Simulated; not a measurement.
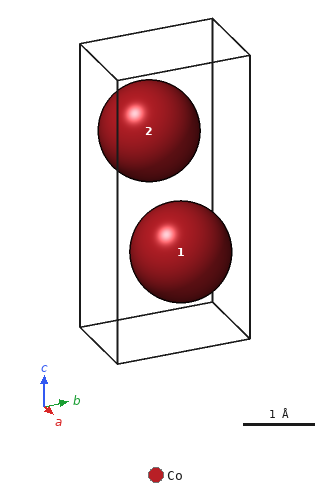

The input geometry (spheres-only view of the cell of the calculation, seen slightly off an axis; atoms are numbered from 1 in the order of the input). An atom can appear more than once, as a periodic image.

Co: geometry relaxation (part 1 of 2)

System: Co (P6₃/mmc, 2 atoms in the cell).
Method: DFT PBEsol, scalar-relativistic, plane waves, PAW, PAW set soft_1, spin-polarised.

The structure derives from an entry of the Crystallography Open Database. Figures and captions count atoms from 1; the log counts them from 0 in places.

## Output
```
Warning: [file] the record states the generating functional pbe (its physics header spells it `PBE`), which answers neither for hamiltonian.xc's functional nor for the pbesol family's — results may be inconsistent (PPs are generated against a specific XC)
Engine: dft, x86_64-unknown-linux-gnu
Pseudopotentials: kind: paw
Pseudopotential: Co, paw, valence charge 17, recommended cutoff 420 eV (normal), [file]
Functional definition: PBEsol
  exchange = pbesol_x
  correlation = pbesol_c
Crystal: 2 atoms, lattice volume = 22.481 Å³
Basis set: ecut = 520 eV, 603 PW (Γ), exchange–correlation on 40×40×64 points (8 copies of the dense FFT grid, shifted against one another)
Bands: 23, of which v1, the nominal top of the filled ones, is band 17 counted from 1 (16 counted from 0)
Symmetry: 24 space group operations
Space group: P63/mmc (ITA 194), of the structure as read, at distance tolerance 2.8e-5 Å
Magnetic group: BNS 194.263 (UNI 1493), of the structure as read, at distance tolerance 2.8e-5 Å
k-points: 48 of 486
Non-local potential: Co, projectors of the file, l = 0: 3, l = 1: 2, l = 2: 3, l = 3: 1
PAW form: soft (Blöchl's): semilocal exchange-correlation on the pseudo side does not see the compensation charge
PAW frozen core: Co, regenerated for the run's functional, and the local potential with it (the file was generated under x = pbe(κ = 0.804, μ = 0.2195149727645171), c = pbe(β = 0.06672455060314922))
PAW one-centre angular grid: Co, 590 points (default); XC on 64 Gauss nodes
Initial density: superposition of atomic densities (chi_scale 0.1, normalization cell)
Starting moments: Σ|m| = 3.68 μB on 2 of 2 sites
Initial wavefunctions: pseudopotential atomic-orbital guess
Functional: x = pbesol(κ = 0.804, μ = 0.12345679012345678), c = pbesol(β = 0.046)
SCF iter   1: F=—  HF=-10185.527785 eV  |F-HF|=—  |Δ(HF+E_count)|=         —  Δρ=8.32e-2 (↑3.21e-2 ↓8.32e-2)  dr2=2.02e0  dr2_m=1.47e-1  M=3.445 μB ∫|m|=3.590 μB  β_m=0.30  ethr=3.10e-3  ⟨swp⟩=5.5  Hψ=8488  notcnv=0
Mixer restart at iter 1: flushing history
preconditioner: auto → none  [metal: Δε(μ)=0.021 eV  Ē_g=8.866 eV  σ=0.100 eV  W_gap=0.12  n_scr=8 (ndim 8)  ℏωp=33.2 eV  f_vac=0.000  D(μ)=2.62/eV (n_scr^D=34)  sad-step TF]
SCF iter   2: F=—  HF=-10184.640986 eV  |F-HF|=—  |Δ(HF+E_count)|=   8.87e-1  Δρ=3.02e-2 (↑2.69e-2 ↓3.02e-2)  dr2=7.90e-2  dr2_m=1.38e-1  M=3.478 μB ∫|m|=3.662 μB  β_m=0.33  ethr=3.10e-3  ⟨swp⟩=2.8  Hψ=4190  notcnv=0  defer=123
SCF iter   3: F=—  HF=-10185.090578 eV  |F-HF|=—  |Δ(HF+E_count)|=         —  Δρ=3.12e-2 (↑3.12e-2 ↓9.86e-3)  dr2=5.34e-2  dr2_m=7.11e-2  M=3.475 μB ∫|m|=3.685 μB  β_m=0.33  ethr=2.32e-4  ⟨swp⟩=1.9  Hψ=2958  notcnv=0  defer=124
Mixer restart at iter 3: flushing history
SCF iter   4: F=—  HF=-10185.436115 eV  |F-HF|=—  |Δ(HF+E_count)|=   3.46e-1  Δρ=1.45e-2 (↑1.45e-2 ↓5.51e-3)  dr2=1.93e-2  dr2_m=1.15e-2  M=3.369 μB ∫|m|=3.608 μB  β_m=0.49  ethr=1.57e-4  ⟨swp⟩=2.3  Hψ=3675  notcnv=0  defer=123
SCF iter   5: F=—  HF=-10185.787461 eV  |F-HF|=—  |Δ(HF+E_count)|=   3.51e-1  Δρ=1.29e-2 (↑5.60e-3 ↓1.29e-2)  dr2=3.43e-2  dr2_m=6.45e-3  M=3.233 μB ∫|m|=3.512 μB  β_m=0.45  ethr=5.66e-5  ⟨swp⟩=2.1  Hψ=3835  notcnv=0  defer=118
SCF iter   6: F=-10185.809416 eV  HF=-10185.930035 eV  |F-HF|=1.21e-1  |Δ(HF+E_count)|=   1.43e-1  Δρ=1.61e-2 (↑1.61e-2 ↓1.11e-2)  dr2=9.01e-2  dr2_m=1.59e-3  M=3.172 μB ∫|m|=3.475 μB  β_m=0.75  ethr=5.66e-5  ⟨swp⟩=2.4  Hψ=4431  notcnv=0  defer=119
SCF iter   7: F=-10185.897028 eV  HF=-10185.896773 eV  |F-HF|=2.56e-4  |Δ(HF+E_count)|=   3.33e-2  Δρ=2.25e-3 (↑1.14e-3 ↓2.25e-3)  dr2=2.77e-4  dr2_m=5.61e-4  M=3.135 μB ∫|m|=3.456 μB  β_m=0.63  ethr=5.66e-5  ⟨swp⟩=2.0  Hψ=4829  notcnv=0  defer=120
SCF iter   8: F=-10185.897100 eV  HF=-10185.896904 eV  |F-HF|=1.95e-4  |Δ(HF+E_count)|=   1.32e-4  Δρ=1.09e-3 (↑3.99e-4 ↓1.09e-3)  dr2=1.05e-4  dr2_m=9.52e-5  M=3.133 μB ∫|m|=3.456 μB  β_m=0.82  ethr=8.16e-7  ⟨swp⟩=1.1  Hψ=2336  notcnv=0  defer=120
SCF iter   9: F=-10185.897165 eV  HF=-10185.897165 eV  |F-HF|=5.97e-7  |Δ(HF+E_count)|=   2.61e-4  Δρ=1.84e-4 (↑1.49e-4 ↓1.84e-4)  dr2=2.04e-7  dr2_m=5.66e-6  M=3.129 μB ∫|m|=3.455 μB  β_m=0.68  ethr=3.10e-7  ⟨swp⟩=2.0  Hψ=3231  notcnv=0  defer=120
SCF iter  10: F=-10185.897165 eV  HF=-10185.897165 eV  |F-HF|=6.87e-8  |Δ(HF+E_count)|=   3.65e-7  Δρ=8.18e-5 (↑6.04e-5 ↓8.18e-5)  dr2=6.95e-8  dr2_m=1.03e-6  M=3.129 μB ∫|m|=3.455 μB  β_m=0.84  ethr=6.01e-10  ⟨swp⟩=2.1  Hψ=3792  notcnv=0  defer=120
SCF iter  11: F=-10185.897165 eV  HF=-10185.897165 eV  |F-HF|=1.04e-9  |Δ(HF+E_count)|=   2.25e-8  Δρ=3.95e-6 (↑3.47e-6 ↓3.95e-6)  dr2=5.88e-9  dr2_m=6.46e-10  M=3.129 μB ∫|m|=3.455 μB  β_m=0.92  ethr=2.04e-10  ⟨swp⟩=2.0  Hψ=3052  notcnv=0  defer=120
SCF iter  12: F=-10185.897165 eV  HF=-10185.897165 eV  |F-HF|=5.57e-10  |Δ(HF+E_count)|=   1.70e-9  Δρ=1.92e-6 (↑6.94e-7 ↓1.92e-6)  dr2=8.91e-10  dr2_m=9.21e-11  M=3.129 μB ∫|m|=3.455 μB  ethr=1.73e-11  ⟨swp⟩=4.6  Hψ=8058  notcnv=0
at 1 of the mixer's solves, the last at iteration 5, it left a direction of its history that read negative out of its fit and stepped the other way along it
SCF 1 converged in 12 iterations: F = -10185.897165 eV  dr2 = 8.91e-10
  greatest PAW one-centre occupation: 1.001 electrons in one spin orbital (limit 2), on the Co atom at site 1 (counted from 0), in its partial waves of l = 1
relax step   1: F+E_penalty+E_count = -10185.89716477 eV  Δ(F+E_penalty+E_count) = +0.000e0 eV  max|allowed force component| = 8.327e-17 eV/Å  Δτ_max = 0.0000 Å  P = -17.408 GPa  Ω = 22.481 Å³  (12 SCF iters, dr2 threshold 1.00e-7 eV, accepted)
Crystal: 2 atoms, lattice volume = 21.383 Å³
Basis set: ecut = 520 eV, 573 PW (Γ), exchange–correlation on 40×40×64 points (8 copies of the dense FFT grid, shifted against one another)
Initial density: handed on by an earlier stage of this run
Starting moments: Σ|m| = 3.68 μB on 2 of 2 sites; this step starts from the density that it was given
Initial wavefunctions: those handed on with the density
iter 1 solved again at ethr=6.51e-5 eV; its pass at ethr=3.10e-3 eV (dr2=2.21e-2 eV) is discarded
SCF iter   1: F=—  HF=-10185.989621 eV  |F-HF|=—  |Δ(HF+E_count)|=         —  Δρ=8.40e-3 (↑8.40e-3 ↓4.52e-3)  dr2=2.22e-2  dr2_m=1.07e-3  M=3.108 μB ∫|m|=3.397 μB  β_m=0.30  ethr=6.51e-5  ⟨swp⟩=1.1  Hψ=11443  notcnv=0
preconditioner: auto → none  [metal: Δε(μ)=0.018 eV  Ē_g=9.592 eV  σ=0.100 eV  W_gap=0.10  n_scr=8 (ndim 8)  ℏωp=34.1 eV  f_vac=0.000  D(μ)=2.11/eV (n_scr^D=22)]
SCF iter   2: F=—  HF=-10185.980534 eV  |F-HF|=—  |Δ(HF+E_count)|=   9.09e-3  Δρ=3.94e-3 (↑1.42e-3 ↓3.94e-3)  dr2=1.27e-3  dr2_m=9.47e-4  M=3.094 μB ∫|m|=3.388 μB  β_m=0.28  ethr=6.51e-5  ⟨swp⟩=2.0  Hψ=3523  notcnv=0
SCF iter   3: F=—  HF=-10185.982336 eV  |F-HF|=—  |Δ(HF+E_count)|=   1.80e-3  Δρ=2.20e-3 (↑1.65e-3 ↓2.20e-3)  dr2=8.22e-5  dr2_m=6.69e-4  M=3.092 μB ∫|m|=3.387 μB  β_m=0.64  ethr=3.73e-6  ⟨swp⟩=2.2  Hψ=3404  notcnv=0
SCF iter   4: F=—  HF=-10185.985905 eV  |F-HF|=—  |Δ(HF+E_count)|=   3.57e-3  Δρ=1.39e-3 (↑7.16e-4 ↓1.39e-3)  dr2=5.77e-4  dr2_m=2.83e-5  M=3.080 μB ∫|m|=3.380 μB  β_m=0.81  ethr=2.42e-7  ⟨swp⟩=2.0  Hψ=3849  notcnv=0
SCF iter   5: F=—  HF=-10185.985960 eV  |F-HF|=—  |Δ(HF+E_count)|=   5.49e-5  Δρ=1.94e-4 (↑7.89e-5 ↓1.94e-4)  dr2=2.19e-6  dr2_m=3.48e-6  M=3.079 μB ∫|m|=3.379 μB  β_m=0.83  ethr=2.42e-7  ⟨swp⟩=2.1  Hψ=3707  notcnv=0
SCF iter   6: F=—  HF=-10185.985961 eV  |F-HF|=—  |Δ(HF+E_count)|=   1.35e-6  Δρ=9.23e-5 (↑6.27e-5 ↓9.23e-5)  dr2=2.99e-6  dr2_m=6.64e-8  M=3.078 μB ∫|m|=3.379 μB  β_m=0.91  ethr=6.44e-9  ⟨swp⟩=2.0  Hψ=3837  notcnv=0
SCF iter   7: F=—  HF=-10185.985962 eV  |F-HF|=—  |Δ(HF+E_count)|=   1.06e-6  Δρ=2.14e-5 (↑1.63e-5 ↓2.14e-5)  dr2=1.76e-7  dr2_m=2.38e-9  M=3.078 μB ∫|m|=3.379 μB  β_m=0.94  ethr=6.44e-9  ⟨swp⟩=2.0  Hψ=2977  notcnv=0
SCF iter   8: F=-10185.985962 eV  HF=-10185.985962 eV  |F-HF|=2.62e-9  |Δ(HF+E_count)|=   5.78e-8  Δρ=2.85e-6 (↑2.48e-6 ↓2.85e-6)  dr2=3.65e-9  dr2_m=2.36e-11  M=3.078 μB ∫|m|=3.379 μB  ethr=5.19e-10  ⟨swp⟩=2.9  Hψ=7369  notcnv=0
SCF 2 converged in 8 iterations: F = -10185.985962 eV  dr2 = 3.65e-9
relax step   2: F+E_penalty+E_count = -10185.98596218 eV  Δ(F+E_penalty+E_count) = -8.880e-2 eV  max|allowed force component| = 1.156e-17 eV/Å  Δτ_max = 0.0000 Å  P = -7.978 GPa  Ω = 21.383 Å³  energy of the carried Pulay correction = +1.909e-4 eV  (8 SCF iters, dr2 threshold 2.00e-7 eV, accepted)
Crystal: 2 atoms, lattice volume = 20.533 Å³
Basis set: ecut = 520 eV, 549 PW (Γ), exchange–correlation on 40×40×64 points (8 copies of the dense FFT grid, shifted against one another)
iter 1 solved again at ethr=4.28e-5 eV; its pass at ethr=3.10e-3 eV (dr2=1.46e-2 eV) is discarded
SCF iter   1: F=—  HF=-10186.005898 eV  |F-HF|=—  |Δ(HF+E_count)|=         —  Δρ=8.25e-3 (↑8.25e-3 ↓2.90e-3)  dr2=1.46e-2  dr2_m=2.03e-3  M=3.042 μB ∫|m|=3.317 μB  β_m=0.30  ethr=4.28e-5  ⟨swp⟩=1.4  Hψ=11259  notcnv=0
preconditioner: auto → none  [metal: Δε(μ)=0.015 eV  Ē_g=9.923 eV  σ=0.100 eV  W_gap=0.08  n_scr=8 (ndim 8)  ℏωp=34.8 eV  f_vac=0.000  D(μ)=2.01/eV (n_scr^D=22)]
SCF iter   2: F=—  HF=-10185.999863 eV  |F-HF|=—  |Δ(HF+E_count)|=   6.04e-3  Δρ=3.94e-3 (↑1.69e-3 ↓3.94e-3)  dr2=7.08e-4  dr2_m=1.27e-3  M=3.034 μB ∫|m|=3.312 μB  β_m=0.29  ethr=4.28e-5  ⟨swp⟩=2.0  Hψ=3512  notcnv=0
SCF iter   3: F=—  HF=-10186.001697 eV  |F-HF|=—  |Δ(HF+E_count)|=   1.83e-3  Δρ=2.54e-3 (↑1.92e-3 ↓2.54e-3)  dr2=6.63e-5  dr2_m=8.96e-4  M=3.030 μB ∫|m|=3.310 μB  β_m=0.47  ethr=2.08e-6  ⟨swp⟩=2.6  Hψ=3580  notcnv=0
SCF iter   4: F=—  HF=-10186.004270 eV  |F-HF|=—  |Δ(HF+E_count)|=   2.57e-3  Δρ=1.28e-3 (↑3.29e-4 ↓1.28e-3)  dr2=1.53e-4  dr2_m=9.95e-5  M=3.022 μB ∫|m|=3.304 μB  β_m=0.68  ethr=1.95e-7  ⟨swp⟩=2.0  Hψ=3740  notcnv=0
SCF iter   5: F=—  HF=-10186.004649 eV  |F-HF|=—  |Δ(HF+E_count)|=   3.79e-4  Δρ=1.41e-4 (↑2.63e-5 ↓1.41e-4)  dr2=2.36e-6  dr2_m=1.05e-6  M=3.019 μB ∫|m|=3.301 μB  β_m=0.69  ethr=1.95e-7  ⟨swp⟩=2.1  Hψ=3627  notcnv=0
SCF iter   6: F=—  HF=-10186.004651 eV  |F-HF|=—  |Δ(HF+E_count)|=   1.96e-6  Δρ=2.11e-5 (↑2.11e-5 ↓9.76e-6)  dr2=8.31e-8  dr2_m=9.90e-9  M=3.019 μB ∫|m|=3.301 μB  β_m=0.85  ethr=6.95e-9  ⟨swp⟩=2.5  Hψ=3620  notcnv=0
SCF iter   7: F=-10186.004651 eV  HF=-10186.004651 eV  |F-HF|=1.92e-8  |Δ(HF+E_count)|=   4.94e-8  Δρ=8.51e-6 (↑6.43e-6 ↓8.51e-6)  dr2=2.64e-8  dr2_m=6.26e-10  M=3.019 μB ∫|m|=3.301 μB  ethr=2.44e-10  ⟨swp⟩=2.5  Hψ=6781  notcnv=0
SCF 3 converged in 7 iterations: F = -10186.004651 eV  dr2 = 2.64e-8
relax step   3: F+E_penalty+E_count = -10186.00465068 eV  Δ(F+E_penalty+E_count) = -1.869e-2 eV  max|allowed force component| = 3.701e-17 eV/Å  Δτ_max = 0.0000 Å  P = +1.419 GPa  Ω = 20.533 Å³  energy of the carried Pulay correction = +3.454e-4 eV  (7 SCF iters, dr2 threshold 2.00e-7 eV, accepted)
Crystal: 2 atoms, lattice volume = 20.655 Å³
iter 1 solved again at ethr=1.40e-6 eV; its pass at ethr=3.10e-3 eV (dr2=4.76e-4 eV) is discarded
SCF iter   1: F=—  HF=-10186.005128 eV  |F-HF|=—  |Δ(HF+E_count)|=         —  Δρ=1.28e-3 (↑1.28e-3 ↓7.50e-4)  dr2=5.29e-4  dr2_m=2.05e-5  M=3.022 μB ∫|m|=3.308 μB  β_m=0.65  ethr=1.40e-6  ⟨swp⟩=2.2  Hψ=10760  notcnv=0
preconditioner: auto → none  [metal: Δε(μ)=0.028 eV  Ē_g=9.898 eV  σ=0.100 eV  W_gap=0.16  n_scr=2 (ndim 8)  ℏωp=34.7 eV  f_vac=0.000  D(μ)=1.88/eV (n_scr^D=22)]
SCF iter   2: F=—  HF=-10186.005192 eV  |F-HF|=—  |Δ(HF+E_count)|=   6.32e-5  Δρ=1.37e-3 (↑1.37e-3 ↓1.30e-3)  dr2=7.66e-4  dr2_m=8.67e-7  M=3.022 μB ∫|m|=3.307 μB  β_m=0.25  ethr=1.40e-6  ⟨swp⟩=2.0  Hψ=3863  notcnv=0
SCF iter   3: F=—  HF=-10186.004970 eV  |F-HF|=—  |Δ(HF+E_count)|=   2.21e-4  Δρ=3.90e-4 (↑2.04e-4 ↓3.90e-4)  dr2=2.56e-5  dr2_m=3.86e-6  M=3.022 μB ∫|m|=3.308 μB  β_m=0.61  ethr=1.40e-6  ⟨swp⟩=2.1  Hψ=3060  notcnv=0
SCF iter   4: F=—  HF=-10186.005098 eV  |F-HF|=—  |Δ(HF+E_count)|=   1.28e-4  Δρ=2.35e-4 (↑6.36e-5 ↓2.35e-4)  dr2=9.74e-6  dr2_m=1.96e-6  M=3.024 μB ∫|m|=3.309 μB  β_m=0.80  ethr=7.53e-8  ⟨swp⟩=2.0  Hψ=3659  notcnv=0
SCF iter   5: F=—  HF=-10186.005154 eV  |F-HF|=—  |Δ(HF+E_count)|=   5.53e-5  Δρ=6.09e-5 (↑1.16e-5 ↓6.09e-5)  dr2=3.65e-7  dr2_m=1.91e-7  M=3.026 μB ∫|m|=3.311 μB  β_m=0.80  ethr=2.86e-8  ⟨swp⟩=2.1  Hψ=3595  notcnv=0
SCF iter   6: F=—  HF=-10186.005153 eV  |F-HF|=—  |Δ(HF+E_count)|=   3.70e-7  Δρ=3.13e-5 (↑2.95e-5 ↓3.13e-5)  dr2=4.29e-7  dr2_m=5.75e-9  M=3.026 μB ∫|m|=3.311 μB  β_m=0.84  ethr=1.07e-9  ⟨swp⟩=2.0  Hψ=3875  notcnv=0
SCF iter   7: F=—  HF=-10186.005154 eV  |F-HF|=—  |Δ(HF+E_count)|=   7.67e-7  Δρ=2.09e-5 (↑1.84e-5 ↓2.09e-5)  dr2=1.87e-7  dr2_m=1.32e-9  M=3.026 μB ∫|m|=3.311 μB  β_m=0.92  ethr=1.07e-9  ⟨swp⟩=2.0  Hψ=2987  notcnv=0
SCF iter   8: F=-10186.005154 eV  HF=-10186.005154 eV  |F-HF|=4.02e-8  |Δ(HF+E_count)|=   2.12e-7  Δρ=1.25e-5 (↑8.12e-6 ↓1.25e-5)  dr2=5.25e-8  dr2_m=1.17e-9  M=3.026 μB ∫|m|=3.311 μB  ethr=5.50e-10  ⟨swp⟩=3.0  Hψ=7587  notcnv=0
SCF 4 converged in 8 iterations: F = -10186.005154 eV  dr2 = 5.25e-8
relax step   4: F+E_penalty+E_count = -10186.00515427 eV  Δ(F+E_penalty+E_count) = -5.036e-4 eV  max|allowed force component| = 2.776e-17 eV/Å  Δτ_max = 0.0000 Å  P = -0.084 GPa  Ω = 20.655 Å³  energy of the carried Pulay correction = +3.228e-4 eV  (8 SCF iters, dr2 threshold 2.00e-7 eV, accepted)
Basis set: ecut = 520 eV, 573 PW (Γ), exchange–correlation on 40×40×60 points (8 copies of the dense FFT grid, shifted against one another)
Initial wavefunctions: pseudopotential atomic-orbital guess (no wavefunctions were taken with the density)
iter 1 solved again at ethr=1.41e-9 eV; its pass at ethr=3.10e-3 eV (dr2=4.80e-7 eV) is discarded
```

Run time: a run of the PBEsol cell relaxation behind this (2 atoms in its input) took 13 s on 4 threads of Arm Neoverse N1, with a peak memory of 0.34 GiB. Command: `dft run input.yaml --threads 4 --pin off --max-ram 8192MiB --backend cpu --events-out ev --progress --plain --runs-dir out`. The host was shared, and the program was a development build.
